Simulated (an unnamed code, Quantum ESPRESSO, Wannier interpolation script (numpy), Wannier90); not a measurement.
# Spin Hall response of TaW, part 2 of 2

How well does TaW turn a charge current into a spin current?

Quantum ESPRESSO and Wannier90; PBE, plane waves, spinors with spin–orbit coupling; Wannier interpolation.

So far. Step 2 (The state with spin–orbit coupling): The run, held to time reversal, converged; its Fermi energy lies at 20.11 eV on this program's zero.

**7. Check of the interpolation**

Level of this step: PBE plane-wave DFT on spinors with spin-orbit coupling, PseudoDojo norm-conserving fully relativistic potentials; Wannier interpolation (Wannier90).

Before any sum the model is held against the path.

w.win reads:

```
(the same file with)
geninterp = true
```

Command:

```bash
$ OMP_NUM_THREADS=1 postw90.x w > geninterp.out
```

The log of the run:

```text
[excerpt: banners, tables of k-points and intermediate centres left out]
                                    SYSTEM
                                    ------
                              Lattice Vectors (Ang)
                    a_1     1.614129  -2.307025   0.000000
                    a_2     1.614129   2.307025   0.000000
                    a_3     0.000000   0.000000   4.521398
                   Unit Cell Volume:      33.67389  (Ang^3)
                        Reciprocal-Space Vectors (Ang^-1)
                    b_1     1.946309  -1.361750   0.000000
                    b_2     1.946309   1.361750  -0.000000
                    b_3    -0.000000   0.000000   1.389655
 *----------------------------------------------------------------------------*
 |   Site       Fractional Coordinate          Cartesian Coordinate (Ang)     |
 +----------------------------------------------------------------------------+
 | ta   1   0.00000   0.00000   0.00000   |    0.00000   0.00000   0.00000    |
 | w    1   0.50000   0.50000   0.50000   |    1.61413   0.00000   2.26070    |
 *----------------------------------------------------------------------------*
 *-------------------------------- POSTW90 -----------------------------------*
 |  Number of Wannier Functions               :                36             |
 |  Number of electrons per state             :                 1             |
 |  Scissor shift applied to conduction bands :             0.000             |
 |  Number of valence bands                   :       not defined             |
 |  Fermi energy (eV)                         :             0.000             |
 |  Output verbosity (1=low, 5=high)          :                 1             |
 |  Timing Level (1=low, 5=high)              :                 1             |
[... cut ...]
 *----------------------------------------------------------------------------*
 *------------------------Generic Band Interpolation--------------------------*
 |  Compute Properties at given k-points      :                 T             |
 |  Calculate band gradients                  :                 F             |
 |  Write data into a single file             :                 T             |
 *----------------------------------------------------------------------------*
 *---------------------------------- K-MESH ----------------------------------*
 +----------------------------------------------------------------------------+
 |                    Distance to Nearest-Neighbour Shells                    |
 |                    ------------------------------------                    |
 |          Shell             Distance (Ang^-1)          Multiplicity         |
 |          -----             -----------------          ------------         |
 +----------------------------------------------------------------------------+
 | The b-vectors are chosen automatically                                     |
 | The following shells are used:                       1,  2,  3             |
 +----------------------------------------------------------------------------+
 |                        Shell   # Nearest-Neighbours                        |
 |                        -----   --------------------                        |
 |                          1               2                                 |
 |                          2               4                                 |
 |                          3               2                                 |
 +----------------------------------------------------------------------------+
 | Completeness relation is fully satisfied [Eq. (B1), PRB 56, 12847 (1997)]  |
 +----------------------------------------------------------------------------+
 |                  b_k Vectors (Ang^-1) and Weights (Ang^2)                  |
 |                  ----------------------------------------                  |
 |            No.         b_k(x)      b_k(y)      b_k(z)        w_b           |
 |            ---        --------------------------------     --------        |
 +----------------------------------------------------------------------------+
 |                           b_k Directions (Ang^-1)                          |
 |                           -----------------------                          |
 |            No.           x           y           z                         |
 |            ---        --------------------------------                     |
 +----------------------------------------------------------------------------+
 Reading restart information from file w.chk :
 written on   at 21:05:04 ... done
 *---------------------------------------------------------------------------*
 |                      Generic Band Interpolation routines                  |
 *---------------------------------------------------------------------------*
 |                                All done.                                  |
 *---------------------------------------------------------------------------*
 *===========================================================================*
 *===========================================================================*
 All done: postw90 exiting
```

Wannier model against the run's bands. Electronic bands along the path, in eV, zero at the Fermi level; # counts the bands kept:

```tsv
point	#7	#8	#9	#10	#11	#12	#13	#14
Γ	-0.14	-0.14	0.07	0.07	0.57	0.57	1.64	1.64
Y	-2.23	-2.23	1.10	1.11	3.65	3.65	4.93	4.94
C0	-2.24	-2.24	-0.21	-0.21	2.94	2.94	3.63	3.64
Σ0	-2.24	-2.24	-0.21	-0.21	2.94	2.94	3.64	3.64
Γ	-0.14	-0.14	0.07	0.07	0.57	0.57	1.64	1.64
Z	-0.78	-0.76	-0.55	-0.55	-0.20	-0.20	2.08	2.08
```

The same for DFT:

```tsv
point	#7	#8	#9	#10	#11	#12	#13	#14
Γ	-0.14	-0.14	0.07	0.07	0.57	0.57	1.64	1.64
Y	-2.22	-2.22	1.29	1.29	3.56	3.56	4.66	4.66
C0	-2.25	-2.25	-0.24	-0.24	2.71	2.71	3.42	3.42
Σ0	-2.25	-2.25	-0.24	-0.24	2.71	2.71	3.42	3.42
Γ	-0.14	-0.14	0.07	0.07	0.57	0.57	1.64	1.64
Z	-0.85	-0.85	-0.55	-0.55	-0.11	-0.11	2.05	2.05
```

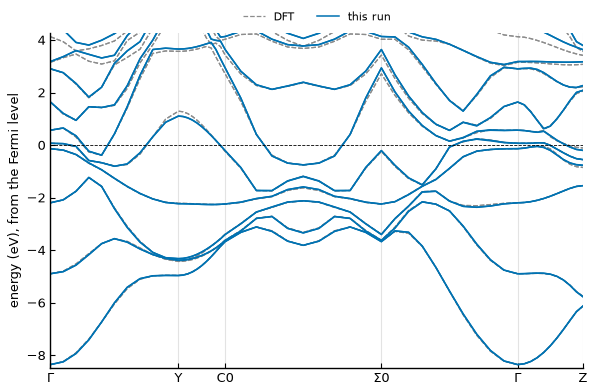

Electronic bands along the path; dashed: DFT.

Numbers from this step:

```
miss along the path near the Fermi energy, r.m.s.  : 0.0423 eV
miss along the path near the Fermi energy, largest : 0.1875 eV
```

**8. Berry-phase sums**

The spin Berry curvature peaks sharply where spin–orbit coupling splits states near the Fermi energy, so the sum is repeated on finer meshes, and a temperature smooths the occupation step.

A script takes Wannier90's subspace and gauge as they are, with no iterations of its own, and reads the exact spin matrices. Pairs of states closer than 0.02 eV are damped in the spin and orbital sums (the key broadening serves the optics alone). Meshes are rounded to multiples of the Wannier mesh, and the results are averaged over the point group, which imposes its zeros and equalities. 

berry.in reads:

```
seed = w
model = wannier90
reduce_mesh = true
fermi_energy = 20.11339
temperature = 100
threads = 2
electrons = 11
meshes = 20 20 12  40 40 24  60 60 36
outer_window = 11.56 61.29
frozen_window = 11.56 23.11
broadening = 0.1
```

Command:

```bash
$ python berry.py berry.in
```

The log of the run:

```text
Wannier interpolation of Berry-phase quantities

 bands 74, functions 36, k-points 75 (5 5 3), neighbours 8
 states in the outer window: 68 to 72; frozen: 10 to 18
 subspace: Omega_I = 33.9341 A^2 [...]; least singular value of the projections 3.48e-02; [...]; share on the trial orbitals 0.9601
 total spread 40.5915 A^2
   n      centre (A)                     spread (A^2)
   1    0.0005   -0.7141   -0.6390     1.0982
   2    0.9056   -0.0004    0.0001     1.1737
   3    0.0002    0.7144    0.6393     1.0963
   4    0.0002   -0.7137    0.6382     1.0978
   5    0.9052   -0.0002    0.0000     1.1850
   6    0.0002   -0.7130   -0.6391     1.0975
[...]
sums are averaged over 16 operations of the point group (8 with time reversal)
 Fermi level of the model for 11 electrons at 100 K: 20.1456 eV (+32 meV from the typed one)
 model ready after 16 s

 anomalous Hall conductivity at the Fermi level (S/cm)
   mesh            T = 0: yz          zx          xy    |  T: yz          zx          xy       seconds   points summed
   20   20   12          0.0         0.0         0.0  |         0.0         0.0         0.0      12.3      4800
   40   40   24          0.0         0.0         0.0  |         0.0         0.0         0.0      20.1      7875
   60   60   36          0.0         0.0         0.0  |         0.0         0.0         0.0      56.8     22575
 mesh 20 20 12: spin Hall z:xy x:yz y:zx    -435.4    -526.1    -577.0; orbital    4048.2    4492.2    4557.9; Nernst   0.000   0.000   0.000
 mesh 40 40 24: spin Hall z:xy x:yz y:zx    -456.3    -620.8    -573.1; orbital    4051.2    4546.5    4553.0; Nernst   0.000   0.000   0.000
 mesh 60 60 36: spin Hall z:xy x:yz y:zx    -479.0    -596.1    -564.6; orbital    4057.5    4576.2    4556.4; Nernst   0.000   0.000   0.000
 largest part removed by the averaging on the shifted mesh 20 20 12 (noise of model and mesh): ahc 15, shc 35, ohc 145

 at the Fermi level, T = 100 K: states below 10.998, density of states 1.542 /eV a cell
[...]
plasma energies xx yy zz (eV):    7.396    7.385    7.550
[...]
spin Hall conductivity ((hbar/e) S/cm); rows current, columns field
   x         0.0        0.0        0.0
             0.0        0.0     -596.1
             0.0      505.0        0.0
   y         0.0        0.0      719.6
             0.0        0.0        0.0
          -564.6        0.0        0.0
   z         0.0     -479.0        0.0
           740.6        0.0        0.0
             0.0        0.0        0.0
 orbital (atom-centred) Hall conductivity ((hbar/e) S/cm); rows current, columns field
   x         0.0        0.0        0.0
             0.0        0.0     4576.2
             0.0    -4915.6        0.0
   y         0.0        0.0    -4276.9
             0.0        0.0        0.0
          4556.4        0.0        0.0
   z         0.0     4057.5        0.0
         -4446.5        0.0        0.0
             0.0        0.0        0.0
[...]
done after 105 s
```

Run time: 1.8 min. Hardware: 2 threads; peak memory 0.43 GiB.

Counting electrons on the dense mesh moves the Fermi energy by +32 meV from the typed one; the mesh and smearing of the self-consistent run and the miss of the model all enter. All sums of the script use the moved value.

The model follows the run's bands within 1.5 eV of the Fermi energy to 42 meV r.m.s. and 188 meV at worst, inside the 50 and 400 meV that were set as limits.

On the meshes from coarse to fine the spin Hall component z:xy at 100 K reads -435, -456 and -479 (hbar/e) S/cm. The last step changes it by about 5 %, in the same direction as the step before and not much less, so it is still drifting.

T = 100 K, mesh [60, 60, 36]. The spin Hall conductivity by shift of the Fermi energy, zero at the neutral filling; values in (hbar/e) S/cm:

```tsv
shift of the Fermi energy (eV)	z:xy	x:yz	y:zx
-1.50	-581	-341	-355
-1.25	-481	-497	-639
-1.00	-373	-638	-728
-0.75	-57.1	-143	135
-0.50	-688	-148	-23.1
-0.25	-542	-214	-267
0.00	-479	-596	-565
0.25	-861	-904	-934
0.50	-962	-959	-1191
0.75	-841	-694	-816
1.00	-885	-787	-944
1.25	-633	-767	-740
1.50	-532	-695	-696
```

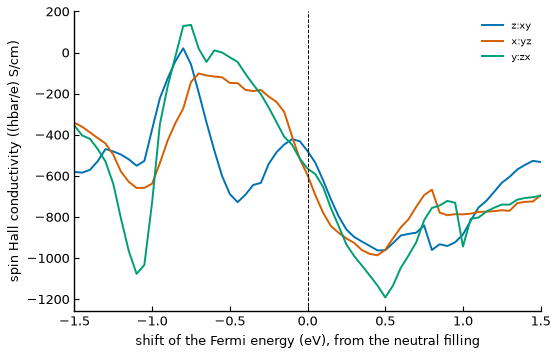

Spin Hall conductivity, plotted against shift of the Fermi energy.

The orbital current is built from atom-centred L of all projected shells; its size, and at times its sign, hang on that choice and on the model.

T = 100 K, mesh [60, 60, 36]. Orbital Hall conductivity against shift of the Fermi energy, zero at the neutral filling; values in (hbar/e) S/cm:

```tsv
shift of the Fermi energy (eV)	z:xy	x:yz	y:zx
-1.4	3545	2982	3950
-1.2	4069	3144	4412
-1.0	3661	3206	4415
-0.8	3868	3530	4109
-0.6	3803	3950	3800
-0.4	3920	4055	3959
-0.2	4032	4264	4405
0.0	4058	4576	4556
0.2	4286	4691	4653
0.4	4374	4660	4815
0.6	4477	4461	4803
0.8	4514	4549	4917
1.0	4479	4686	4754
1.2	4412	4535	5457
1.4	4292	4154	5399
```

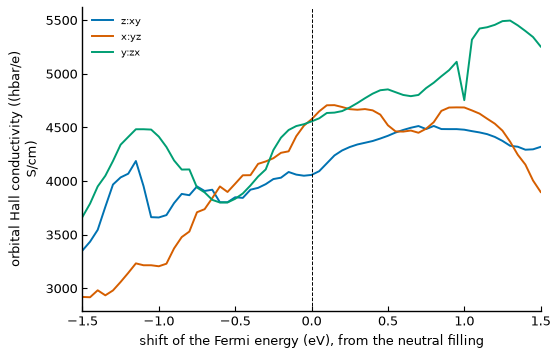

Orbital Hall conductivity, plotted against shift of the Fermi energy.

**9. Spin Hall conductivity by postw90**

postw90 gives one component by its own formula, as a check of size and sign.

w.win reads:

```
(the same file with)
berry = true
berry_task = shc
shc_method = qiao
berry_kmesh = 15 15 9
shc_alpha = 1
shc_beta = 2
shc_gamma = 3
kubo_adpt_smr = false
kubo_smr_fixed_en_width = 0.02
fermi_energy_min = 19.1134
fermi_energy_max = 21.1134
fermi_energy_step = 0.1
```

Command:

```bash
$ OMP_NUM_THREADS=1 mpirun -n 2 postw90.x w > shc.out
```

The log of the run:

```text
[excerpt: banners, tables of k-points and intermediate centres left out]
                                    SYSTEM
                                    ------
                              Lattice Vectors (Ang)
                    a_1     1.614129  -2.307025   0.000000
                    a_2     1.614129   2.307025   0.000000
                    a_3     0.000000   0.000000   4.521398
                   Unit Cell Volume:      33.67389  (Ang^3)
                        Reciprocal-Space Vectors (Ang^-1)
                    b_1     1.946309  -1.361750   0.000000
                    b_2     1.946309   1.361750  -0.000000
                    b_3    -0.000000   0.000000   1.389655
 *----------------------------------------------------------------------------*
 |   Site       Fractional Coordinate          Cartesian Coordinate (Ang)     |
 +----------------------------------------------------------------------------+
 | ta   1   0.00000   0.00000   0.00000   |    0.00000   0.00000   0.00000    |
 | w    1   0.50000   0.50000   0.50000   |    1.61413   0.00000   2.26070    |
 *----------------------------------------------------------------------------*
 *-------------------------------- POSTW90 -----------------------------------*
 |  Number of Wannier Functions               :                36             |
 |  Number of electrons per state             :                 1             |
 |  Scissor shift applied to conduction bands :             0.000             |
 |  Number of valence bands                   :       not defined             |
 |  Fermi energy     :      21 steps from   19.113 to   21.113 eV             |
 |  Output verbosity (1=low, 5=high)          :                 1             |
 |  Timing Level (1=low, 5=high)              :                 1             |
[... cut ...]
 +----------------------------------------------------------------------------+
 | Completeness relation is fully satisfied [Eq. (B1), PRB 56, 12847 (1997)]  |
 +----------------------------------------------------------------------------+
 |                  b_k Vectors (Ang^-1) and Weights (Ang^2)                  |
 |                  ----------------------------------------                  |
 |            No.         b_k(x)      b_k(y)      b_k(z)        w_b           |
 |            ---        --------------------------------     --------        |
 +----------------------------------------------------------------------------+
 |                           b_k Directions (Ang^-1)                          |
 |                           -----------------------                          |
 |            No.           x           y           z                         |
 |            ---        --------------------------------                     |
 +----------------------------------------------------------------------------+
 Reading restart information from file w.chk :
 written on   at 21:05:04 ... done
 Reading overlaps from w.mmn in get_AA_R
 Reading spin matrices from w.spn in get_SS_R : Created
 Reading spin matrices from w.spn in get_SHC_R : Created
 Reading overlaps from w.mmn in get_SHC_R
 Properties calculated in module  b e r r y
   * Spin Hall Conductivity
     Qiao's SHC (Phys.Rev.B 98.214402)
     Fermi energy scan
 Calculation started
   k-points       wall      diff
 Interpolation grid: 15 15 9
 Using fixed smearing
       fixed smearing width    0.020 eV
 Output data files related to Spin Hall conductivity:
   * w-shc-fermiscan.dat
 All done: postw90 exiting
```

T = 0 K, mesh [15, 15, 9]. Table of spin Hall conductivity, z:xy by shift of the Fermi energy, zero at the Fermi energy typed for the model:

```tsv
shift of the Fermi energy (eV)	spin Hall conductivity, z:xy ((hbar/e) S/cm)
-1.000	-900
-0.900	-670
-0.800	63.5
-0.700	-140
-0.600	-552
-0.500	-740
-0.400	-1060
-0.300	-1373
-0.200	-636
-0.100	-336
0.000	-409
0.100	-349
0.200	-576
0.300	-677
0.400	-801
0.500	-812
0.600	-739
0.700	-724
0.800	-820
0.900	-763
1.000	-938
```

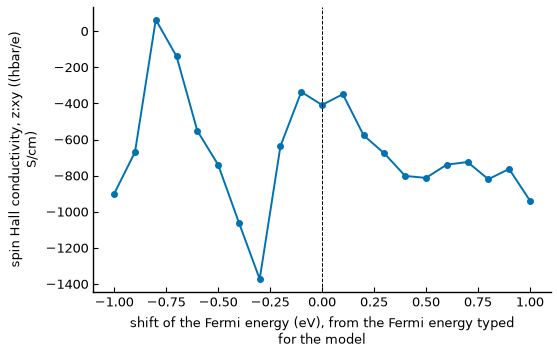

Spin Hall conductivity, z:xy against shift of the Fermi energy.

The scan is centred on the Fermi energy typed for the model. At zero temperature and on this coarse mesh it is a rough check: at zero shift it gives -409, and the dense sum at 100 K gave -479 for this component, at a Fermi energy moved by +32 meV.

**10. By hand**

The volume an atom is 16.84 Å³, and its cube root, d = 2.56 Å, serves as a length scale. One conductance quantum over that length gives (e²/h)/d = 3.874×10⁻⁵ S / 2.56×10⁻⁸ cm = 1513 S/cm. The computed -479 (ħ/e) × S/cm is -0.32 of that. For a sample with a resistivity of 50 μΩ cm (σ = 2×10⁴ S/cm, a value assumed for the example) the spin Hall angle, θ = (2e/ħ) σ_s/σ, would be 2 × -479/20000 = -4.8 %; authors who leave out the factor 2 quote half of that.

**11. What came out**

| Property | Result |
| --- | --- |
| spin Hall conductivity z:xy (spin:current,field) at 100 K | -479 (hbar/e) S/cm |
| orbital Hall conductivity z:xy at 100 K, atom-centred L of all projected shells | 4058 (hbar/e) S/cm |
| Wannier functions | 36, miss along the path 42 meV r.m.s. near the Fermi energy |

What this shows: The spin Hall conductivity z:xy is -479 (hbar/e) S/cm, a sizeable value. Within ±1.0 eV this spin Hall component is largest in size, about -962, with the Fermi energy shifted by 0.45 eV; away from zero shift the mesh wasn't checked. Along the transition series the intrinsic spin Hall conductivity tends to be negative up to about seven s and d electrons an atom and positive beyond, following the sign of L·S. This crystal has 5.5, and its sign follows the trend. Only the intrinsic part is computed; wherever there are carriers, scattering adds side-jump and skew parts of either sign. The cell comes from a database of computed structures and need not be a phase that has been made.

[Logs and program files are shortened in this print: banners, set-up blocks, solver, clock and traceback lines can be left out without a mark of their own.]

[Logs are printed without paths, hosts, clocks, repeated set-up lines and the standing remarks that a program may print on its own settings, such as how far it seeks lower states.]

[Hosts, paths, dates, database ids (printed as entryN), source tags and the programs' standing remarks are cut or masked in the printed files.]

[Where a cell is said to come from a database of computed structures, the database is the Materials Project.]

[Lattice constants of own cells that a recipe calls measured were typed without a cited source.]

[This study's Quantum ESPRESSO runs used version 7.5.]
